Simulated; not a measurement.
# CaO (Fm-3m):H_O, thermodynamic levels from a 54-atom cell, part 2 of 2

Wanted: the transition levels of a hydrogen on a lattice site in CaO (Fm-3m), from a cell of 54 host atoms with 1 O taken out and 1 H put in.

Place-levels on r2SCAN runs: charge-transition levels and formation energies with image-charge correction and potential alignment at the atomic sites; PAW set soft_1.

So far. Step 3 (place-levels, r2SCAN): Under r2SCAN the gap is 4.20 eV, (+2/+1) 0.00 (with band filling), (+1/0) 4.23 (outside the gap) (with band filling), (0/−1) 4.24 (outside the gap) (with band filling) eV.

## 4. The same at the relaxations' own k-points

The relaxations' own energies give the levels at their sampling, for comparison.

levels.relax_mesh.yaml

```yaml
host:
  run: host.relax.run
states: [qm1.relax.run, q0_M1.relax.run, qp1.relax.run, qp2_M1.relax.run, qm1_M2.relax.run]
chemical_potentials:
  O:
    energy: -565.989614
    dataset: <sha256 of the dataset>
  H:
    energy: -15.945394
    dataset: "<sha256 of the dataset>"
```

Command:

```
$ dft place-levels levels.relax_mesh.yaml -- --threads 4 --pin off --max-ram 15073MiB
```

Numbers of over 12 decimals in the logs are rounded to 6 here.

Log:

```text
(+2/+1) 0.006 eV beneath the valence edge (-0.314 eV without the band-filling correction), in the valence band
[...]
formation energy of charge +2: +2.336 eV with the Fermi level at the valence edge
formation energy of charge +1: +2.330 eV with the Fermi level at the valence edge
formation energy of charge 0: +6.554 eV with the Fermi level at the valence edge
formation energy of charge -1: +10.808 eV with the Fermi level at the valence edge
  edges by r2scan, gap 4.183 eV; the host is sampled to repeats of 10.17 Å
[... the lines on each state left out ...]
```

It took 0.17 s on 4 threads of Arm Neoverse V1, shared host.

Levels between neighbouring charges, in eV above the valence top:

|  | gap (eV) | (+2/+1) | (+1/0) | (0/−1) |
| --- | --- | --- | --- | --- |
| one point at (¼, ¼, ¼) | 4.18 | -0.01 | 4.22 | 4.25 |
| a 2×2×2 shifted mesh | 4.20 | 0.00 | 4.23 | 4.24 |

Going from one point at (¼, ¼, ¼) to a 2×2×2 shifted mesh moves formation energies against the elements by up to 0.06 eV; band-filling terms, which differ between samplings, are in these energies.

## 5. place-levels, PBEsol

PBEsol on the same structure is run to see how far the result rests on the functional, though not on the errors that semilocal functionals share; the sampling changes too, to one point at (¼, ¼, ¼), so differences hold both changes.

qm1.pbesol/input.yaml

```yaml
crystal:
  checkpoint: "../qm1.relax.run"
  host: checkpoint
total_charge: -1
basis:
  ecutwfc: 420
  xc_grid: 2
hamiltonian:
  xc: pbesol
  pseudopotentials: { kind: paw, paw: { folder: soft_1 }, xc_functional: pbe }
kpoints:
  mp_grid: { grid: [1, 1, 1], shift: [0.25, 0.25, 0.25] }
scf:
  occupations: { method: fermi_dirac, width: 0.01 }
  max_iter: 100
output:
  forces: true
  eigenvalues: true
  charged_corrections:
    epsilon: 3.85
    static_epsilon: 16.67
    defect_position: [0.5, 0.5, 0.5]
  eigenstates: { localisation: true }
  populations: true
  band_densities: [{ bands: [v1, v1] }, { bands: [c1, c1] }]
  write_density: true
  write_potential: true
  volumetric_format: npy
  elf: true
checkpoint:
  write: "../qm1.pbesol.run"
  compress: false
  write_wavefunctions: false
  write_every: 100000
```

The job ended after 22 s (4 threads; peak memory 1.4 GiB; 84 s of CPU time).

levels.pbesol.yaml

```yaml
host:
  run: host.pbesol.run
states: [qm1.pbesol.run, q0_M1.pbesol.run, qp1.pbesol.run, qp2_M1.pbesol.run, qm1_M2.pbesol.run]
geometry_from:
  qm1.pbesol.run: qm1.relax.run
  q0_M1.pbesol.run: q0_M1.relax.run
  qp1.pbesol.run: qp1.relax.run
  qp2_M1.pbesol.run: qp2_M1.relax.run
  qm1_M2.pbesol.run: qm1_M2.relax.run
chemical_potentials:
  O:
    energy: -558.291301
    dataset: <sha256 of the dataset>
  H:
    energy: -15.609228
    dataset: "<sha256 of the dataset>"
```

Command:

```
$ dft place-levels levels.pbesol.yaml -- --threads 4 --pin off --max-ram 15073MiB
```

Log:

```text
[...]
formation energy of charge +2: +2.305 eV with the Fermi level at the valence edge
formation energy of charge +1: +2.305 eV with the Fermi level at the valence edge
formation energy of charge 0: +5.881 eV with the Fermi level at the valence edge
formation energy of charge -1: +9.491 eV with the Fermi level at the valence edge
  edges by pbesol, gap 3.535 eV; the host is sampled to repeats of 10.17 Å
[... the lines on each state left out ...]
```

Wall time 0.32 s (4 threads).

Under PBEsol the gap is 3.53 eV, (+2/+1) 0.00 (with band filling), (+1/0) 3.58 (outside the gap) (with band filling), (0/−1) 3.61 (outside the gap) (with band filling) eV.

## 6. The ladder

Levels between neighbouring charges, in eV above each run's own valence top:

|  | gap (eV) | (+2/+1) | (+1/0) | (0/−1) | CPU time a state at this stage (restarts are quicker than cold starts) |
| --- | --- | --- | --- | --- | --- |
| r2SCAN, 2×2×2 shifted mesh | 4.20 | 0.00 | 4.23 | 4.24 | 12 min |
| PBEsol on r2SCAN structures, (¼, ¼, ¼) | 3.53 | 0.00 | 3.58 | 3.61 | 2.6 min |

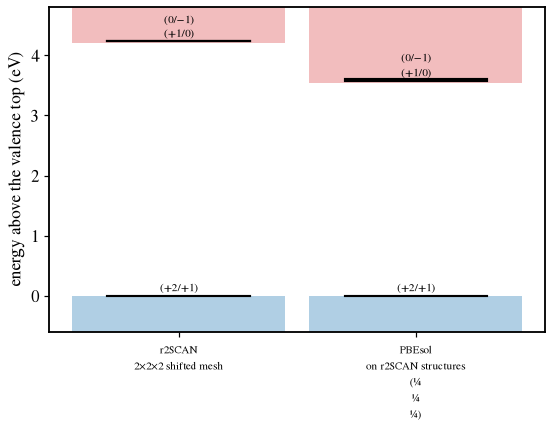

Levels between stable charges at each rung, each against its own band edges (shaded).

## 7. Outcome

| Item | Value |
| --- | --- |
| gap of the host | 4.20 eV (r2SCAN) |
| level (plus 2/plus 1) | 0.00 eV above the valence top (-0.37 eV above the valence top without the band-filling term) |
| level (plus 1/0) | 4.23 eV above the valence top, past the conduction bottom (4.34 eV above the valence top without the band-filling term) |
| level (0/minus 1) | 4.24 eV above the valence top, past the conduction bottom (4.50 eV above the valence top without the band-filling term) |
| lowest of the charges placed, just above the valence top (0.02 eV) | +1 |
| lowest of the charges placed, just below the conduction bottom (0.02 eV) | +1 |
| lowest formation energy at mid-gap of the charges run, Ca-rich | -1.95 eV |
| lowest formation energy at mid-gap of the charges run, O-rich | 4.48 eV |

In words: Of the charges placed (−1, 0, +1 and +2), +1 is the lowest from 0.02 eV above the valence top to 0.02 eV below the conduction bottom, a gap of 4.20 eV. States placed: +2 at 1 μB; +1 at 0 μB; 0 at 1 μB; −1 at 0 μB and 2 μB. Other spin states or structures, where not listed, weren't placed. The program finds carriers beyond a band edge of the host and adds a band-filling term at charge −1 (-0.36 eV), 0 (-0.11 eV) and +2 (-0.37 eV); steps to such a charge show no bound level, and a defect level inside a band would be read the same way. H is taken at its element; compounds, which aren't counted here, bound the chemical potentials and would shift these formation energies. Going from one point at (¼, ¼, ¼) to a 2×2×2 shifted mesh moves formation energies against the elements by up to 0.06 eV; band-filling terms, which differ between samplings, are in these energies. The program doubts the alignment of potentials for at least one state, a sign that the cell is small. Keep in mind: r2SCAN makes the gap too small and tends to spread out bound carriers; where a gas molecule sets a chemical potential or the host's formation energy, its binding is uncorrected; force components of up to 0.14 eV/Å remain in a run at the final settings.

[Logs are printed without paths, hosts, clocks, repeated set-up lines and the standing remarks that a program may print on its own settings, such as how far it seeks lower states.]

[Hosts, paths, dates, database ids (printed as entryN), source tags and the programs' standing remarks are cut or masked in the printed files.]

[Where a table of states has a column of steps, it counts the stored structures, which are thinned; the runs took as many ionic steps or more.]

[A defect's name tells the site on which it was built; relaxed atoms can leave that site.]

[For some hosts the program warned that the k-mesh of the response run may be too coarse for force constants and the static dielectric constant; such warnings are not shown here.]
